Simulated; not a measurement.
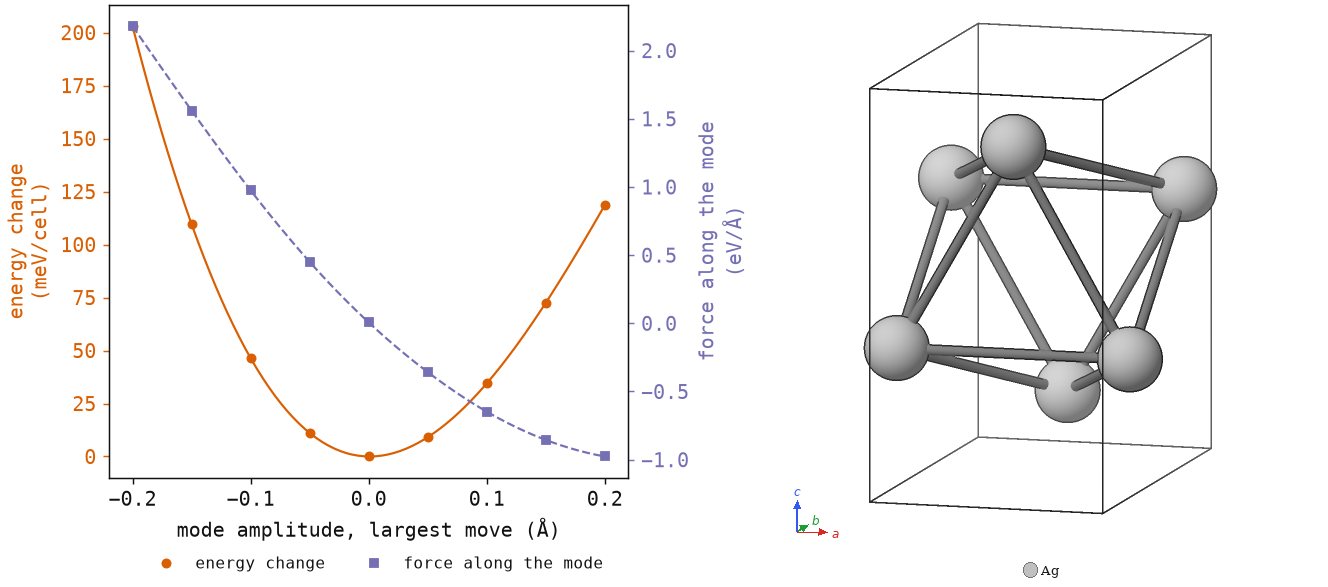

The picture above shows the energy change and force along the mode against mode amplitude for Ag, space group P6_3/mmc (No. 194). The cell is drawn beside the plot.

Structure:
```yaml
crystal:
  lattice:
    - [-2.86706, 0.00000, 0.00000]
    - [0.00000, 0.00000, -4.69071]
    - [0.00000, -4.96590, 0.00000]
  atoms:
    - { symbol: Ag, position: [0.50000, 0.75000, 0.16667] }
    - { symbol: Ag, position: [0.00000, 0.75000, 0.66667] }
    - { symbol: Ag, position: [0.00000, 0.25000, 0.33333] }
    - { symbol: Ag, position: [0.50000, 0.25000, 0.83333] }
```

Displacement pattern for amplitude 1 (x, y, z for each atom, in the order of the cell):
```csv
atom,x,y,z
Ag1,0.71,0.71,0.00
Ag2,0.71,0.71,0.00
Ag3,-0.71,-0.71,0.00
Ag4,-0.71,-0.71,0.00
```

Method: a normal mode of the cell frozen into a crystal at growing amplitude, by plane-wave density functional theory with PAW datasets, free energies less that of the undisturbed cell; scalar-relativistic. Level: PBEsol, no spin polarisation.

| setting | value |
| --- | --- |
| wave cutoff | 420 eV |
| k mesh | 20×14×12 |
| occupations | Gaussian |
| smearing width | 0.15 eV |
| k shift | (0, 0, 0) (mesh steps) |
| start | relaxed |

Q: Does the undistorted structure sit at the bottom of the curve?

A: Yes: the energy rises on both sides of the starting structure, which is therefore a minimum along this path.

Q: What does the force along the mode do across the range?

A: It falls from 2.18 eV/Å at mode amplitude −0.20 Å to −0.98 eV/Å at 0.20 Å, and changes sign near 0.00 Å.

Timing: 9 of the runs behind this (PBEsol single point; inputs of 4 atoms) took 52 to 80 s of wall time each (median 56 s), on 2 threads of Arm Neoverse V1. Launch command: `dft run input.yaml --threads 2 --pin off --max-ram 5120MiB --backend cpu --events-out ev --progress --plain --runs-dir out`. The hosts were shared with other jobs. The program was a development build.
